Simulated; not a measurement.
# BGe+ (singlet): PBE, BLYP, r2SCAN, B97M-V, PBE0, B3LYP, wB97M-V, B2PLYP over vertical gaps between states, def2-QZVPP

How well do these functionals follow the top wave-function level for BGe+ (singlet) over vertical gaps between states?

Method: def2-QZVPP, all electrons in the functionals, frozen cores in the correlation of double hybrids and RPA; program: unnamed code, Gaussian basis.

Plan: PBE, BLYP, r2SCAN, B97M-V, PBE0, B3LYP, wB97M-V, B2PLYP, at charge 1, singlet; charge 1, triplet.

4 further runs of the same task are left out: 4 set aside as unsound or not needed.

### 1 The system

The geometry is a PBE0/def2-TZVP stationary point (not a proven minimum). No spin-orbit coupling is included. The filled d shell of Ge may be among the frozen orbitals whatever the setting's name suggests; the logs give the count.

2 atoms, charge 1, spin multiplicity 1.

Atoms are counted from 1 here; the program's logs count them from 0.

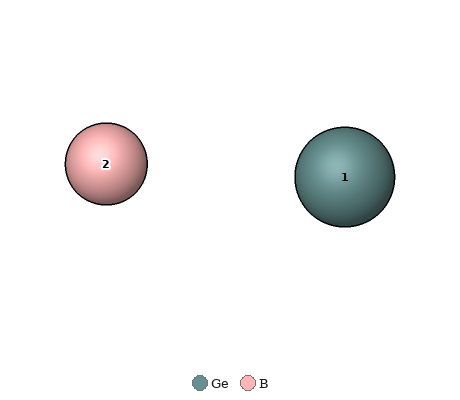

The structure; germanium teal, boron pink; atoms are numbered from 1 in the order of the file.

No dispersion term is added; B97M-V, wB97M-V hold VV10 nonlocal correlation. B3LYP takes the VWN-RPA correlation.

The geometry shown and the zero of energy belong to the point charge 1, singlet. The yardstick, RCCSD(T), and other wave-function levels (R restricted, U unrestricted, valence and pair active spaces) come from earlier runs.

### 2 PBE, charge 1, singlet

File in.yaml:

```yaml
crystal:
  periodic: [false, false, false]
  atoms:
    - {symbol: Ge, position_ang: [0.000000, 0.000000, 0.000000]}
    - {symbol: B, position_ang: [0.000000, 0.000000, 2.564000]}
basis:
  gaussian: {orbitals: "def2-QZVPP.json"}
total_charge: 1
magnetization: {spin_polarized: true, initial_magnetization: 0}
hamiltonian: {xc: {name: PBE}}
output: {orbitals: {seedname: orbitals}}
```

On the command line:

```
dft run in.yaml --threads 1 --pin off --events-out ev --progress --plain --max-ram 2393MiB
```

Standard output:

```text
Functional definition: PBE
  name "PBE"
  cite "Perdew, Burke & Ernzerhof, Phys. Rev. Lett. 77, 3865 (1996) doi:10.1103/PhysRevLett.77.3865"
  parent pbe
  parameter kappa = 0.804
  parameter beta = 0.06672455060314922
  exchange = pbe_x(kappa = kappa, mu = beta*pi^2/3)
  correlation = pbe_c(beta = beta)
694 factors; their error is unknown
mean field evaluation 1: about -57169.6818 eV, gradient 1.7e1 eV
mean field evaluation 2: about -57147.0526 eV, gradient 4.5e1 eV
mean field evaluation 4: about -57170.5901 eV, gradient 1.2e1 eV
mean field evaluation 8: about -57172.0191 eV, gradient 4.0e0 eV
mean field evaluation 16: about -57172.1584 eV, gradient 1.6e-3 eV
mean field evaluation 32: about -57172.6402 eV, gradient 2.0e-2 eV
mean field evaluation 64: about -57172.1584 eV, gradient 1.7e-6 eV
mean field evaluation 96: about -57171.3420 eV, gradient 6.5e-5 eV
mean field evaluation 128: about -57172.6280 eV, gradient 8.1e-5 eV
mean field evaluation 160: about -57172.4634 eV, gradient 3.9e0 eV
mean field evaluation 192: about -57172.1535 eV, gradient 4.7e0 eV
mean field -57172.64025702 eV, -2101.0557764379 hartree, gradient 2.1e-6 eV, S^2 0.965071; 18 other end points of the search recorded, 0 dependent functions left out
reference -57172.64029626 eV, -2101.0557778802 hartree; 18, 18 occupied and 128, 128 virtual orbitals, 694 factors
Total energy: -57172.64029626 eV, -2101.0557778802 hartree
```

Wall time 40 s (1 thread of Arm Neoverse V1, shared host); peak memory 0.27 GiB.

From the report: ⟨S²⟩ of the determinant 0.965 (pure singlet: 0.00). The determinant is far from a pure spin state, so its energy mixes those of several spin states (harmless only where they are near-degenerate, as at dissociation).

### 3 PBE, charge 1, triplet

Edit in.yaml of step 2 so:

```diff
@@ -8,3 +8,3 @@
 total_charge: 1
-magnetization: {spin_polarized: true, initial_magnetization: 0}
+magnetization: {spin_polarized: true, initial_magnetization: 2}
 hamiltonian: {xc: {name: PBE}}
```

Same command.

Standard output:

```text
Functional definition: PBE
  name "PBE"
  cite "Perdew, Burke & Ernzerhof, Phys. Rev. Lett. 77, 3865 (1996) doi:10.1103/PhysRevLett.77.3865"
  parent pbe
  parameter kappa = 0.804
  parameter beta = 0.06672455060314922
  exchange = pbe_x(kappa = kappa, mu = beta*pi^2/3)
  correlation = pbe_c(beta = beta)
694 factors; their error is unknown
mean field evaluation 1: about -57169.5854 eV, gradient 2.0e1 eV
mean field evaluation 2: about -57141.9149 eV, gradient 5.1e1 eV
mean field evaluation 4: about -57172.7516 eV, gradient 4.1e0 eV
mean field evaluation 8: about -57172.8226 eV, gradient 2.8e-2 eV
mean field evaluation 16: about -57172.8135 eV, gradient 3.3e-5 eV
mean field evaluation 32: about -57172.8038 eV, gradient 7.9e-1 eV
mean field evaluation 64: about -57172.4839 eV, gradient 1.3e0 eV
mean field -57172.81349739 eV, -2101.0621429041 hartree, gradient 3.3e-5 eV, S^2 2.006205; 10 other end points of the search recorded, 0 dependent functions left out
reference -57172.81353993 eV, -2101.0621444676 hartree; 19, 17 occupied and 127, 129 virtual orbitals, 694 factors
Total energy: -57172.81353993 eV, -2101.0621444676 hartree
```

It took 13 s on 1 thread of Arm Neoverse V1, shared host; peak memory 0.25 GiB.

From the report: ⟨S²⟩ of the determinant 2.006 (pure triplet: 2.00).

From charge 1, singlet: -16.7 kJ/mol.

### 4 BLYP, charge 1, singlet

Edit in.yaml of step 3 so:

```diff
@@ -8,4 +8,3 @@
 total_charge: 1
-magnetization: {spin_polarized: true, initial_magnetization: 2}
-hamiltonian: {xc: {name: PBE}}
-output: {orbitals: {seedname: orbitals}}
+magnetization: {spin_polarized: true, initial_magnetization: 0}
+hamiltonian: {xc: {name: BLYP}}
```

Launched as before.

Standard output, cut to the lines that bear on the results:

```text
Functional definition: BLYP
  name "BLYP"
  cite "Becke, Phys. Rev. A 38, 3098 (1988) doi:10.1103/PhysRevA.38.3098"
  cite "Lee, Yang & Parr, Phys. Rev. B 37, 785 (1988) doi:10.1103/PhysRevB.37.785"
[...]
694 factors; their error is unknown
[...]
mean field -57184.17955599 eV, -2101.4798378536 hartree, gradient 1.4e-6 eV, S^2 0.957196; 18 other end points of the search recorded, 0 dependent functions left out
reference -57184.17982435 eV, -2101.4798477155 hartree; 18, 18 occupied and 128, 128 virtual orbitals, 694 factors
Total energy: -57184.17982435 eV, -2101.4798477155 hartree
```

Run time: 48 s. Hardware: 1 thread of Arm Neoverse V1, shared host; peak memory 0.27 GiB.

From the report: ⟨S²⟩ of the determinant 0.957 (pure singlet: 0.00). The determinant is far from a pure spin state, so its energy mixes those of several spin states (harmless only where they are near-degenerate, as at dissociation).

### 5 BLYP, charge 1, triplet

Edit in.yaml of step 4 so:

```diff
@@ -8,3 +8,3 @@
 total_charge: 1
-magnetization: {spin_polarized: true, initial_magnetization: 0}
+magnetization: {spin_polarized: true, initial_magnetization: 2}
 hamiltonian: {xc: {name: BLYP}}
```

Launched as before.

Standard output, cut to the lines that bear on the results:

```text
Functional definition: BLYP
  name "BLYP"
  cite "Becke, Phys. Rev. A 38, 3098 (1988) doi:10.1103/PhysRevA.38.3098"
  cite "Lee, Yang & Parr, Phys. Rev. B 37, 785 (1988) doi:10.1103/PhysRevB.37.785"
[...]
694 factors; their error is unknown
[...]
mean field -57184.31182612 eV, -2101.4846986912 hartree, gradient 4.2e-5 eV, S^2 2.004560; 8 other end points of the search recorded, 0 dependent functions left out
reference -57184.31209548 eV, -2101.4847085899 hartree; 19, 17 occupied and 127, 129 virtual orbitals, 694 factors
Total energy: -57184.31209548 eV, -2101.4847085899 hartree
```

Wall time 15 s (1 thread of Arm Neoverse V1, shared host); peak memory 0.25 GiB.

From the report: ⟨S²⟩ of the determinant 2.005 (pure triplet: 2.00).

From charge 1, singlet: -12.8 kJ/mol.

### 6 r2SCAN, charge 1, singlet

Edit in.yaml of step 5 so:

```diff
@@ -8,3 +8,3 @@
 total_charge: 1
-magnetization: {spin_polarized: true, initial_magnetization: 2}
-hamiltonian: {xc: {name: BLYP}}
+magnetization: {spin_polarized: true, initial_magnetization: 0}
+hamiltonian: {xc: {name: r2SCAN}}
```

The command is unchanged.

Standard output, cut to the lines that bear on the results:

```text
Functional definition: r2SCAN
  name "r2SCAN"
  cite "Furness, Kaplan, Ning, Perdew & Sun, J. Phys. Chem. Lett. 11, 8208 (2020) doi:10.1021/acs.jpclett.0c02405"
  cite "Furness, Kaplan, Ning, Perdew & Sun, J. Phys. Chem. Lett. 11, 9248 (2020) doi:10.1021/acs.jpclett.0c03077"
  parent r2scan
[...]
694 factors; their error is unknown
[...]
mean field -57181.25699089 eV, -2101.3724355670 hartree, gradient 1.7e-6 eV, S^2 1.029154; 18 other end points of the search recorded, 0 dependent functions left out
reference -57181.25700731 eV, -2101.3724361706 hartree; 18, 18 occupied and 128, 128 virtual orbitals, 694 factors
Total energy: -57181.25700731 eV, -2101.3724361706 hartree
```

Run time: 3.2 min. Hardware: 1 thread of Arm Neoverse V1, shared host; peak memory 0.31 GiB.

From the report: ⟨S²⟩ of the determinant 1.029 (pure singlet: 0.00). The determinant is far from a pure spin state, so its energy mixes those of several spin states (harmless only where they are near-degenerate, as at dissociation).

### 7 r2SCAN, charge 1, triplet

Edit in.yaml of step 6 so:

```diff
@@ -8,3 +8,3 @@
 total_charge: 1
-magnetization: {spin_polarized: true, initial_magnetization: 0}
+magnetization: {spin_polarized: true, initial_magnetization: 2}
 hamiltonian: {xc: {name: r2SCAN}}
```

The command is unchanged.

Standard output, cut to the lines that bear on the results:

```text
Functional definition: r2SCAN
  name "r2SCAN"
  cite "Furness, Kaplan, Ning, Perdew & Sun, J. Phys. Chem. Lett. 11, 8208 (2020) doi:10.1021/acs.jpclett.0c02405"
  cite "Furness, Kaplan, Ning, Perdew & Sun, J. Phys. Chem. Lett. 11, 9248 (2020) doi:10.1021/acs.jpclett.0c03077"
  parent r2scan
[...]
694 factors; their error is unknown
[...]
mean field -57181.42620522 eV, -2101.3786540792 hartree, gradient 1.6e-5 eV, S^2 2.016785; 10 other end points of the search recorded, 0 dependent functions left out
reference -57181.42622181 eV, -2101.3786546887 hartree; 19, 17 occupied and 127, 129 virtual orbitals, 694 factors
Total energy: -57181.42622181 eV, -2101.3786546887 hartree
```

Run time: 36 s. Hardware: 1 thread of Arm Neoverse V1, shared host; peak memory 0.29 GiB.

From the report: ⟨S²⟩ of the determinant 2.017 (pure triplet: 2.00).

From charge 1, singlet: -16.3 kJ/mol.

### 8 B97M-V, charge 1, singlet

Edit in.yaml of step 7 so:

```diff
@@ -8,3 +8,3 @@
 total_charge: 1
-magnetization: {spin_polarized: true, initial_magnetization: 2}
-hamiltonian: {xc: {name: r2SCAN}}
+magnetization: {spin_polarized: true, initial_magnetization: 0}
+hamiltonian: {xc: {name: B97M-V}}
```

The command is unchanged.

Standard output, cut to the lines that bear on the results:

```text
Functional definition: B97M-V
  name "B97M-V"
  cite "Mardirossian & Head-Gordon, J. Chem. Phys. 142, 074111 (2015) doi:10.1063/1.4907719"
  cite "Becke, J. Chem. Phys. 107, 8554 (1997) doi:10.1063/1.475007"
  cite "Vydrov & Van Voorhis, J. Chem. Phys. 133, 244103 (2010) doi:10.1063/1.3521275"
  # Of w^i u^j: cxij and so on, Table III.
[...]
  gx(w, u) = cx00 + cx01*u + cx02*u^2 + (cx10 + cx11*u)*w
  gss(w, u) = css00 + css02*u^2 + css10*w + (css32*w^3 + css42*w^4)*u^2
  gos(w, u) = cos00 + cos01*u + cos03*u^3 + cos10*w + cos32*w^3*u^2
[...]
      + integral(e_c_pw_mod_opposite_spin*gos(b97_w_opposite, b97_u_opposite)) + vv10(b, c)
694 factors; their error is unknown
[...]
mean field -57171.71031830 eV, -2101.0216018206 hartree, gradient 6.8e-6 eV, S^2 0.919667; 11 other end points of the search recorded, 0 dependent functions left out
reference -57171.71037508 eV, -2101.0216039072 hartree; 18, 18 occupied and 128, 128 virtual orbitals, 694 factors
Total energy: -57171.71037508 eV, -2101.0216039072 hartree
```

Run time: 2.2 min. Hardware: 1 thread of Arm Neoverse V1, shared host; peak memory 0.37 GiB.

From the report: ⟨S²⟩ of the determinant 0.920 (pure singlet: 0.00). The determinant is far from a pure spin state, so its energy mixes those of several spin states (harmless only where they are near-degenerate, as at dissociation).

### 9 B97M-V, charge 1, triplet

Edit in.yaml of step 8 so:

```diff
@@ -8,3 +8,3 @@
 total_charge: 1
-magnetization: {spin_polarized: true, initial_magnetization: 0}
+magnetization: {spin_polarized: true, initial_magnetization: 2}
 hamiltonian: {xc: {name: B97M-V}}
```

Same command.

Standard output, cut to the lines that bear on the results:

```text
Functional definition: B97M-V
  name "B97M-V"
  cite "Mardirossian & Head-Gordon, J. Chem. Phys. 142, 074111 (2015) doi:10.1063/1.4907719"
  cite "Becke, J. Chem. Phys. 107, 8554 (1997) doi:10.1063/1.475007"
  cite "Vydrov & Van Voorhis, J. Chem. Phys. 133, 244103 (2010) doi:10.1063/1.3521275"
  # Of w^i u^j: cxij and so on, Table III.
[...]
  gx(w, u) = cx00 + cx01*u + cx02*u^2 + (cx10 + cx11*u)*w
  gss(w, u) = css00 + css02*u^2 + css10*w + (css32*w^3 + css42*w^4)*u^2
  gos(w, u) = cos00 + cos01*u + cos03*u^3 + cos10*w + cos32*w^3*u^2
[...]
      + integral(e_c_pw_mod_opposite_spin*gos(b97_w_opposite, b97_u_opposite)) + vv10(b, c)
694 factors; their error is unknown
[...]
mean field -57171.94562203 eV, -2101.0302490732 hartree, gradient 2.3e-5 eV, S^2 2.006523; 10 other end points of the search recorded, 0 dependent functions left out
reference -57171.94568273 eV, -2101.0302513036 hartree; 19, 17 occupied and 127, 129 virtual orbitals, 694 factors
Total energy: -57171.94568273 eV, -2101.0302513036 hartree
```

It took 38 s on 1 thread of Arm Neoverse V1, shared host; peak memory 0.34 GiB.

From the report: ⟨S²⟩ of the determinant 2.007 (pure triplet: 2.00).

From charge 1, singlet: -22.7 kJ/mol.

### 10 PBE0, charge 1, singlet

Edit in.yaml of step 9 so:

```diff
@@ -8,3 +8,4 @@
 total_charge: 1
-magnetization: {spin_polarized: true, initial_magnetization: 2}
-hamiltonian: {xc: {name: B97M-V}}
+magnetization: {spin_polarized: true, initial_magnetization: 0}
+hamiltonian: {xc: {name: PBE0}}
+output: {orbitals: {seedname: orbitals}}
```

Same command.

Standard output, cut to the lines that bear on the results:

```text
Functional definition: PBE0
  name "PBE0"
  cite "Adamo & Barone, J. Chem. Phys. 110, 6158 (1999) doi:10.1063/1.478522"
  cite "Perdew, Burke & Ernzerhof, Phys. Rev. Lett. 77, 3865 (1996) doi:10.1103/PhysRevLett.77.3865"
  parent pbe
[...]
741 factors; their error is unknown
[...]
mean field -57173.96212248 eV, -2101.1043540978 hartree, gradient 3.3e-6 eV, S^2 1.021241; 9 other end points of the search recorded, 0 dependent functions left out
reference -57173.96215276 eV, -2101.1043552105 hartree; 18, 18 occupied and 128, 128 virtual orbitals, 741 factors
Total energy: -57173.96215276 eV, -2101.1043552105 hartree
```

Wall time 55 s (1 thread of Arm Neoverse V1, shared host); peak memory 0.37 GiB.

From the report: ⟨S²⟩ of the determinant 1.021 (pure singlet: 0.00). The determinant is far from a pure spin state, so its energy mixes those of several spin states (harmless only where they are near-degenerate, as at dissociation).

(Continued in part 2 of 2.)
